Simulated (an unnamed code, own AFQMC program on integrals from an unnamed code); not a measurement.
**CH4Ge (singlet): AFQMC on the coupled-cluster ladder at distance Ge1–C2 = 2.823 Å, 6-31G**

How near does AFQMC come to the top of the ladder for CH4Ge (singlet)?

The runs use the unnamed code, Gaussian basis, and an in-house AFQMC program on its integrals; all values are calculated; 6-31G, frozen cores.

The runs, in order: PBE (unrestricted); r2SCAN (unrestricted); PBE0 (unrestricted); B3LYP (unrestricted); wB97M-V (unrestricted); B2PLYP (unrestricted); CCSD(T) on RHF; CCSDT(Q) on RHF; Phaseless AFQMC, CISD trial on RHF; Phaseless AFQMC, single-determinant trial on RHF; UHF; CCSD(T) on UHF; CCSDT(Q) on UHF; Phaseless AFQMC, CISD trial on UHF; Phaseless AFQMC, single-determinant trial on UHF.

4 further runs of the same task are left out: 4 that didn't finish.

### Step 1. What is computed

The geometry derives from a PBE0/def2-TZVP stationary point (not a proven minimum). One bond is set to the value named and the two fragments are kept rigid. No spin-orbit coupling is included. The filled d shell of Ge may be among the frozen orbitals whatever the setting's name suggests; the logs give the count.

6 atoms, charge 0, spin multiplicity 1.

Atoms are counted from 1 here; the program's logs count them from 0.

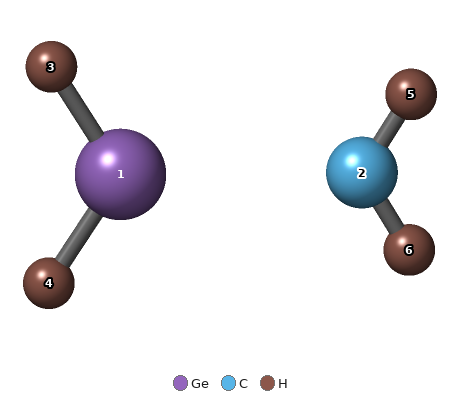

The structure; germanium purple, carbon blue, hydrogen brown; atoms are numbered from 1 in the order of the file.

Coordinates:

```mol
CH4Ge
  3D, bonds by distance, orders not assigned

  6  4  0  0  0  0  0  0  0  0999 V2000
    0.0000    0.0000    0.4406 Ge  0  0
    0.0000    0.0000   -2.3824 C   0  0
    0.0000    1.2853    1.2636 H   0  0
    0.0000   -1.2853    1.2636 H   0  0
    0.0000    0.9233   -2.9470 H   0  0
    0.0000   -0.9233   -2.9470 H   0  0
  1  3  8  0
  1  4  8  0
  2  5  8  0
  2  6  8  0
M  END
```

### Step 2. PBE (unrestricted)

The input, in.yaml:

```yaml
crystal:
  periodic: [false, false, false]
  atoms:
    - {symbol: Ge, position_ang: [0.000000, 0.000000, 0.440630]}
    - {symbol: C, position_ang: [0.000000, 0.000000, -2.382370]}
    - {symbol: H, position_ang: [0.000000, 1.285282, 1.263615]}
    - {symbol: H, position_ang: [0.000000, -1.285282, 1.263615]}
    - {symbol: H, position_ang: [0.000000, 0.923283, -2.946983]}
    - {symbol: H, position_ang: [0.000000, -0.923283, -2.946983]}
basis:
  gaussian: {orbitals: 6-31G}
magnetization: {spin_polarized: true, initial_magnetization: 0}
hamiltonian: {xc: {name: PBE}}
output: {orbitals: {seedname: orbitals}}
```

On the command line:

```
dft run in.yaml --threads 1 --pin off --events-out ev --progress --plain --max-ram 1382MiB
```

What it wrote:

```text
Functional definition: PBE
  name "PBE"
  cite "Perdew, Burke & Ernzerhof, Phys. Rev. Lett. 77, 3865 (1996) doi:10.1103/PhysRevLett.77.3865"
  parent pbe
  parameter kappa = 0.804
  parameter beta = 0.06672455060314922
  exchange = pbe_x(kappa = kappa, mu = beta*pi^2/3)
  correlation = pbe_c(beta = beta)
505 factors; integrals over basis functions are off by at most 5.6e-4 eV
mean field evaluation 1: about -57575.1495 eV, gradient 5.1e1 eV
mean field evaluation 2: about -57438.4453 eV, gradient 8.2e1 eV
mean field evaluation 4: about -57589.1496 eV, gradient 2.3e1 eV
mean field evaluation 8: about -57591.7639 eV, gradient 1.6e1 eV
mean field evaluation 16: about -57594.0076 eV, gradient 5.8e-4 eV
mean field evaluation 32: about -57594.4037 eV, gradient 2.3e-5 eV
mean field evaluation 64: about -57593.3383 eV, gradient 1.3e-2 eV
mean field -57594.40373825 eV, -2116.5552984918 hartree, gradient 2.3e-5 eV, S^2 0.932433; 9 other end points of the search recorded, 0 dependent functions left out
reference -57594.40377675 eV, -2116.5552999065 hartree; 21, 21 occupied and 25, 25 virtual orbitals, 505 factors
Total energy: -57594.40377675 eV, -2116.5552999065 hartree
```

It took 5 s on 1 thread of Arm Neoverse V2, shared host.

From the report: ⟨S²⟩ of the determinant 0.932 (pure singlet: 0.00). The determinant is far from a pure spin state, so its energy mixes those of several spin states (harmless only where they are near-degenerate, as at dissociation).

### Step 3. r2SCAN (unrestricted)

in.yaml, as its differences from that of step 2:

```diff
@@ -12,3 +12,2 @@
 magnetization: {spin_polarized: true, initial_magnetization: 0}
-hamiltonian: {xc: {name: PBE}}
-output: {orbitals: {seedname: orbitals}}
+hamiltonian: {xc: {name: r2SCAN}}
```

Launched as before.

What it wrote, cut to the lines that bear on the results:

```text
Functional definition: r2SCAN
  name "r2SCAN"
  cite "Furness, Kaplan, Ning, Perdew & Sun, J. Phys. Chem. Lett. 11, 8208 (2020) doi:10.1021/acs.jpclett.0c02405"
  cite "Furness, Kaplan, Ning, Perdew & Sun, J. Phys. Chem. Lett. 11, 9248 (2020) doi:10.1021/acs.jpclett.0c03077"
  parent r2scan
[...]
505 factors; integrals over basis functions are off by at most 5.6e-4 eV
[...]
mean field -57603.53645283 eV, -2116.8909195622 hartree, gradient 2.6e-5 eV, S^2 1.188462; 3 other end points of the search recorded, 0 dependent functions left out
reference -57603.53646636 eV, -2116.8909200593 hartree; 21, 21 occupied and 25, 25 virtual orbitals, 505 factors
Total energy: -57603.53646636 eV, -2116.8909200593 hartree
```

It took 7 s on 1 thread of Arm Neoverse V2, shared host.

From the report: ⟨S²⟩ of the determinant 1.188 (pure singlet: 0.00). The determinant is far from a pure spin state, so its energy mixes those of several spin states (harmless only where they are near-degenerate, as at dissociation).

### Step 4. PBE0 (unrestricted)

in.yaml, as its differences from that of step 3:

```diff
@@ -12,2 +12,3 @@
 magnetization: {spin_polarized: true, initial_magnetization: 0}
-hamiltonian: {xc: {name: r2SCAN}}
+hamiltonian: {xc: {name: PBE0}}
+output: {orbitals: {seedname: orbitals}}
```

Launched as before.

What it wrote, cut to the lines that bear on the results:

```text
Functional definition: PBE0
  name "PBE0"
  cite "Adamo & Barone, J. Chem. Phys. 110, 6158 (1999) doi:10.1063/1.478522"
  cite "Perdew, Burke & Ernzerhof, Phys. Rev. Lett. 77, 3865 (1996) doi:10.1103/PhysRevLett.77.3865"
  parent pbe
[...]
505 factors; integrals over basis functions are off by at most 5.6e-4 eV
[...]
mean field -57596.12445293 eV, -2116.6185335899 hartree, gradient 8.5e-6 eV, S^2 1.178327; 4 other end points of the search recorded, 0 dependent functions left out
reference -57596.12448235 eV, -2116.6185346710 hartree; 21, 21 occupied and 25, 25 virtual orbitals, 505 factors
Total energy: -57596.12448235 eV, -2116.6185346710 hartree
```

It took 5.5 s on 1 thread of Arm Neoverse V2, shared host.

From the report: ⟨S²⟩ of the determinant 1.178 (pure singlet: 0.00). The determinant is far from a pure spin state, so its energy mixes those of several spin states (harmless only where they are near-degenerate, as at dissociation).

### Step 5. B3LYP (unrestricted)

in.yaml, as its differences from that of step 4:

```diff
@@ -12,3 +12,2 @@
 magnetization: {spin_polarized: true, initial_magnetization: 0}
-hamiltonian: {xc: {name: PBE0}}
-output: {orbitals: {seedname: orbitals}}
+hamiltonian: {xc: {name: B3LYP}}
```

Same command.

What it wrote, cut to the lines that bear on the results:

```text
Functional definition: B3LYP
  name "B3LYP"
  cite "Stephens, Devlin, Chabalowski & Frisch, J. Phys. Chem. 98, 11623 (1994) doi:10.1021/j100096a001"
  cite "Becke, Phys. Rev. A 38, 3098 (1988) doi:10.1103/PhysRevA.38.3098"
  cite "Lee, Yang & Parr, Phys. Rev. B 37, 785 (1988) doi:10.1103/PhysRevB.37.785"
  cite "Vosko, Wilk & Nusair, Can. J. Phys. 58, 1200 (1980) doi:10.1139/p80-159"
[...]
505 factors; integrals over basis functions are off by at most 5.6e-4 eV
[...]
mean field -57606.11119962 eV, -2116.9855397615 hartree, gradient 4.2e-5 eV, S^2 1.064997; 5 other end points of the search recorded, 0 dependent functions left out
reference -57606.11142522 eV, -2116.9855480520 hartree; 21, 21 occupied and 25, 25 virtual orbitals, 505 factors
Total energy: -57606.11142522 eV, -2116.9855480520 hartree
```

Wall time 4.8 s (1 thread of Arm Neoverse V2, shared host).

From the report: ⟨S²⟩ of the determinant 1.065 (pure singlet: 0.00). The determinant is far from a pure spin state, so its energy mixes those of several spin states (harmless only where they are near-degenerate, as at dissociation).

### Step 6. wB97M-V (unrestricted)

in.yaml, as its differences from that of step 5:

```diff
@@ -12,2 +12,3 @@
 magnetization: {spin_polarized: true, initial_magnetization: 0}
-hamiltonian: {xc: {name: B3LYP}}
+hamiltonian: {xc: {name: wB97M-V}}
+output: {orbitals: {seedname: orbitals}}
```

The command is unchanged.

What it wrote, cut to the lines that bear on the results:

```text
Functional definition: wB97M-V
  name "wB97M-V"
  cite "Mardirossian & Head-Gordon, J. Chem. Phys. 144, 214110 (2016) doi:10.1063/1.4952647"
  cite "Becke, J. Chem. Phys. 107, 8554 (1997) doi:10.1063/1.475007"
  cite "Vydrov & Van Voorhis, J. Chem. Phys. 133, 244103 (2010) doi:10.1063/1.3521275"
  # Of w^i u^j: cxij and so on, Table III.
[...]
  gx(w, u) = 1 - cx + cx01*u + cx10*w
  gss(w, u) = css00 + css04*u^4 + css10*w + css20*w^2 + css43*w^4*u^3
  gos(w, u) = cos00 + cos10*w + (cos20 + cos21*u)*w^2 + (cos60 + cos61*u)*w^6
[...]
      + integral(e_c_pw_mod_opposite_spin*gos(b97_w_opposite, b97_u_opposite)) + vv10(b, c)
505 factors; integrals over basis functions are off by at most 5.6e-4 eV
155 factors; integrals over basis functions are off by at most 1.6e-5 eV
[...]
mean field -57600.36732379 eV, -2116.7744562179 hartree, gradient 2.2e-5 eV, S^2 1.206457; 3 other end points of the search recorded, 0 dependent functions left out
reference -57600.36736314 eV, -2116.7744576642 hartree; 21, 21 occupied and 25, 25 virtual orbitals, 505 factors
Total energy: -57600.36736314 eV, -2116.7744576642 hartree
```

It took 21 s on 1 thread of Arm Neoverse V2, shared host.

From the report: ⟨S²⟩ of the determinant 1.206 (pure singlet: 0.00). The determinant is far from a pure spin state, so its energy mixes those of several spin states (harmless only where they are near-degenerate, as at dissociation).

### Step 7. B2PLYP (unrestricted)

in.yaml, as its differences from that of step 6:

```diff
@@ -12,3 +12,3 @@
 magnetization: {spin_polarized: true, initial_magnetization: 0}
-hamiltonian: {xc: {name: wB97M-V}}
-output: {orbitals: {seedname: orbitals}}
+hamiltonian: {xc: {name: B2PLYP}}
+correlation: {electrons: outside_noble_gas}
```

Launched as before.

What it wrote, cut to the lines that bear on the results:

```text
Functional definition: B2PLYP
  name "B2PLYP"
  cite "Grimme, J. Chem. Phys. 124, 034108 (2006) doi:10.1063/1.2148954"
  cite "Becke, Phys. Rev. A 38, 3098 (1988) doi:10.1103/PhysRevA.38.3098"
  cite "Lee, Yang & Parr, Phys. Rev. B 37, 785 (1988) doi:10.1103/PhysRevB.37.785"
[...]
505 factors; integrals over basis functions are off by at most 5.6e-4 eV
[...]
mean field -57590.13066188 eV, -2116.3982658315 hartree, gradient 6.5e-6 eV, S^2 1.396675; 8 other end points of the search recorded, 0 dependent functions left out
15 core orbitals not correlated: weight in the atoms' cores, before any rotation towards them, 0.997 or more for the frozen orbitals, at most 0.001 for the correlated occupied ones
reference -57590.13080461 eV, -2116.3982710766 hartree; 6, 6 occupied and 25, 25 virtual orbitals, 505 factors
second order -3.76258253 eV of doubles, -0.00000000 eV of singles
Total energy: -57591.14670189 eV, -2116.4356046132 hartree
```

Wall time 9 s (1 thread of Arm Neoverse V2, shared host).

From the report: ⟨S²⟩ of the determinant 1.397 (pure singlet: 0.00). The determinant is far from a pure spin state, so its energy mixes those of several spin states (harmless only where they are near-degenerate, as at dissociation).

### Step 8. CCSD(T) on RHF

in.yaml, as its differences from that of step 7:

```diff
@@ -11,4 +11,3 @@
   gaussian: {orbitals: 6-31G}
-magnetization: {spin_polarized: true, initial_magnetization: 0}
-hamiltonian: {xc: {name: B2PLYP}}
-correlation: {electrons: outside_noble_gas}
+magnetization: {spin_polarized: false}
+correlation: {method: ccsd_t, electrons: outside_noble_gas, hamiltonian_folder: ham}
```

Same command.

What it wrote, cut to the lines that bear on the results:

```text
Functional definition: HF
  name "HF"
  cite "Fock, Z. Phys. 61, 126 (1930) doi:10.1007/BF01340294"
  parent pbe
[...]
505 factors; integrals over basis functions are off by at most 5.6e-4 eV
[...]
mean field -57549.69135477 eV, -2114.9121487058 hartree, gradient 1.6e-6 eV, S^2 0.000000; 22 other end points of the search recorded, 0 dependent functions left out; unrestricted orbitals would lower it
[...]
determinant -57549.69135477 eV, -2114.9121487058 hartree, with singles and doubles -57553.82240412 eV, -2115.0639619694 hartree
determinant -57549.57471158 eV, -2114.9078621477 hartree, with singles and doubles -57556.16749398 eV, -2115.1501424322 hartree
determinant -57549.48024189 eV, -2114.9043904508 hartree, with singles and doubles -57553.85998472 eV, -2115.0653430312 hartree
determinant -57549.43505359 eV, -2114.9027298111 hartree, with singles and doubles -57556.05745733 eV, -2115.1460986601 hartree
[...]
determinant -57549.43505359 eV, -2114.9027298111 hartree, with singles and doubles -57556.68786015 eV, -2115.1692655363 hartree
determinant -57549.42794405 eV, -2114.9024685406 hartree, with singles and doubles -57556.73050404 eV, -2115.1708326702 hartree
unrestricted determinant -57553.09751601 eV, -2115.0373228226 hartree, S^2 1.6744
15 core orbitals not correlated: weight in the atoms' cores, before any rotation towards them, 0.998 or more for the frozen orbitals, at most 0.001 for the correlated occupied ones
reference -57549.42794405 eV, -2114.9024685406 hartree; 6, 6 occupied and 25, 25 virtual orbitals, 505 factors
second order -6.33780550 eV of doubles, -0.00000000 eV of singles
cycle   1  -5.80333158 eV  change   -8.5e-1 eV  update   1.4e-1
[...]
cycle  18  -7.30255686 eV  change    3.0e-6 eV  update   1.4e-6
perturbative correction -0.60573808 eV, -0.0222604639 hartree
WARN: these amplitudes may be one of several solutions (largest doubles amplitude 0.56, level shift 4.00 eV)
Total energy: -57557.33623899 eV, -2115.1930930192 hartree
```

Wall time 6 s (1 thread of Arm Neoverse V2, shared host).

From the report: correlation -7.9083 eV; T1 0.047; largest double amplitude 0.56. The report flags that the cluster equations may have other roots.

This run also writes the integrals to the folder ham.

### Step 9. CCSDT(Q) on RHF

in.yaml, as its differences from that of step 8:

```diff
@@ -12,2 +12,2 @@
 magnetization: {spin_polarized: false}
-correlation: {method: ccsd_t, electrons: outside_noble_gas, hamiltonian_folder: ham}
+correlation: {method: ccsdt_q, electrons: outside_noble_gas}
```

Launched as before.

What it wrote, cut to the lines that bear on the results:

```text
Functional definition: HF
  name "HF"
  cite "Fock, Z. Phys. 61, 126 (1930) doi:10.1007/BF01340294"
  parent pbe
[...]
866 factors; integrals over basis functions are off by at most 6.1e-8 eV
[...]
mean field -57549.69162542 eV, -2114.9121586520 hartree, gradient 1.9e-6 eV, S^2 0.000000; 20 other end points of the search recorded, 0 dependent functions left out; unrestricted orbitals would lower it
[...]
determinant -57549.69162542 eV, -2114.9121586520 hartree, with singles and doubles -57553.82287408 eV, -2115.0639792400 hartree
determinant -57549.57502662 eV, -2114.9078737254 hartree, with singles and doubles -57556.16757664 eV, -2115.1501454698 hartree
determinant -57549.48051026 eV, -2114.9044003132 hartree, with singles and doubles -57553.86041124 eV, -2115.0653587054 hartree
determinant -57549.43532419 eV, -2114.9027397558 hartree, with singles and doubles -57556.05768014 eV, -2115.1461068481 hartree
[...]
determinant -57549.43532419 eV, -2114.9027397558 hartree, with singles and doubles -57556.68805452 eV, -2115.1692726792 hartree
determinant -57549.42821203 eV, -2114.9024783886 hartree, with singles and doubles -57556.73070314 eV, -2115.1708399873 hartree
unrestricted determinant -57553.09777338 eV, -2115.0373322808 hartree, S^2 1.6744
15 core orbitals not correlated: weight in the atoms' cores, before any rotation towards them, 0.998 or more for the frozen orbitals, at most 0.001 for the correlated occupied ones
reference -57549.42821203 eV, -2114.9024783886 hartree; 6, 6 occupied and 25, 25 virtual orbitals, 866 factors
second order -6.33794247 eV of doubles, -0.00000000 eV of singles
cycle   1  -5.80339520 eV  change   -8.5e-1 eV  update   1.5e-1
[...]
cycle  25  -7.77333550 eV  change   -2.5e-7 eV  update   1.7e-7
perturbative correction -0.02034667 eV, -0.0007477264 hartree
WARN: these amplitudes may be one of several solutions (largest doubles amplitude 0.62, level shift 4.00 eV)
Total energy: -57557.22189420 eV, -2115.1888909255 hartree
```

Wall time 12 s (1 thread of Arm Neoverse V2, shared host).

From the report: correlation -7.7937 eV; T1 0.045; largest double amplitude 0.62. The report flags that the cluster equations may have other roots.

### Step 10. Phaseless AFQMC, CISD trial on RHF

It reads the integrals that the CCSD(T) run on this determinant wrote.

On the command line:

```
afqmc ham --method phaseless --trial cisd --walkers 60 --populations 1 --least-time 40 --time-step 0.005 --steps-per-block 50 --equilibration-blocks 40 --max-blocks 300 --target-error 0.00084 --factor-cut 1e-05 --seed 3142 --release-times 0.24,0.51,0.99,1.62,2.4 --release-step 0.03 --release-every 4 --taylor-order 6
```

What it wrote:

```text
orbitals 31  electrons 6 6  factors 238 of 505
reference energy -2114.90246854 Eh
CCSD correlation -0.26836423 Eh in 15 cycles, weight of the determinant in the CISD state 0.6219
energy of the start -2115.170833 Eh
 block  time / (1/Eh)  mean weight  energy / Eh
     1     0.250  0.9987  -2115.165202
     2     0.500  1.0006  -2115.162900
     3     0.750  1.0006  -2115.162913
     4     1.000  1.0000  -2115.171520
     5     1.250  1.0013  -2115.166760
     6     1.500  1.0002  -2115.164845
     7     1.750  1.0001  -2115.164625
     8     2.000  1.0007  -2115.168616
     9     2.250  0.9991  -2115.166471
    10     2.500  0.9975  -2115.167919
    17     4.250  1.0011  -2115.183312
    25     6.250  1.0009  -2115.169411
    33     8.250  1.0004  -2115.166453
    41    10.250  1.0004  -2115.185077
    49    12.250  0.9970  -2115.211544
    57    14.250  1.0008  -2115.206394
    65    16.250  0.9993  -2115.171756
    73    18.250  1.0010  -2115.182972
    81    20.250  1.0002  -2115.171963
    89    22.250  1.0000  -2115.180154
    97    24.250  1.0005  -2115.185891
   105    26.250  1.0003  -2115.177657
   113    28.250  0.9996  -2115.170785
   121    30.250  1.0019  -2115.165699
   129    32.250  1.0005  -2115.221204
   137    34.250  0.9974  -2115.185214
   145    36.250  1.0020  -2115.163785
   153    38.250  1.0014  -2115.172408
   161    40.250  1.0004  -2115.179669
   169    42.250  0.9988  -2115.186299
   177    44.250  1.0017  -2115.181348
   185    46.250  1.0023  -2115.211746
   193    48.250  0.9998  -2115.173796
   201    50.250  1.0002  -2115.166311
   209    52.250  1.0000  -2115.176320
   217    54.250  0.9997  -2115.175672
   225    56.250  1.0016  -2115.209316
   233    58.250  0.9997  -2115.167018
   241    60.250  0.9999  -2115.171112
   249    62.250  1.0003  -2115.178734
   257    64.250  1.0005  -2115.160674
   265    66.250  1.0008  -2115.178983
   273    68.250  1.0003  -2115.185355
   281    70.250  0.9991  -2115.166882
   289    72.250  0.9994  -2115.176328
   297    74.250  0.9996  -2115.169211
   305    76.250  1.0003  -2115.171675
   313    78.250  1.0004  -2115.195597
   321    80.250  0.9999  -2115.194853
   329    82.250  1.0015  -2115.171478
   337    84.250  0.9986  -2115.146013
blocks merged  error / Eh  count
     1  0.001058  300
     2  0.001301  150
     4  0.001623  75
     8  0.001884  37
    16  0.002056  18
    32  0.001701  9
released: time / (1/Eh)  energy / Eh  error  mean overlap
  0.24  -2115.182276  0.001419  0.9988
  0.51  -2115.182898  0.001857  0.9969
  0.99  -2115.183146  0.001454  0.9990
  1.62  -2115.183205  0.001565  1.0151
  2.40  -2115.186899  0.001672  1.0155
energy -2115.183042 +/- 0.002056 Eh
```

Hardware: 1 thread of Arm Neoverse V2, shared host.

Energy -57557.0627 ± 0.0560 eV. Caveats: constraint bias not in the error; error above the target; other roots.

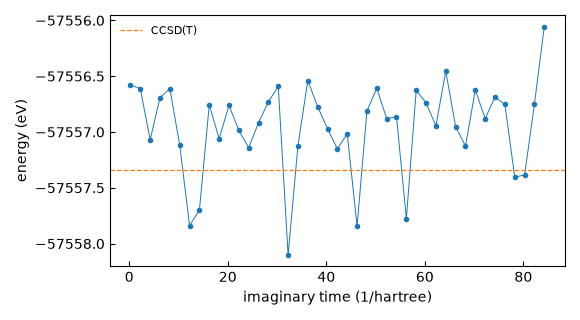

Block energies along the walk.

(Continued in part 2 of 2.)
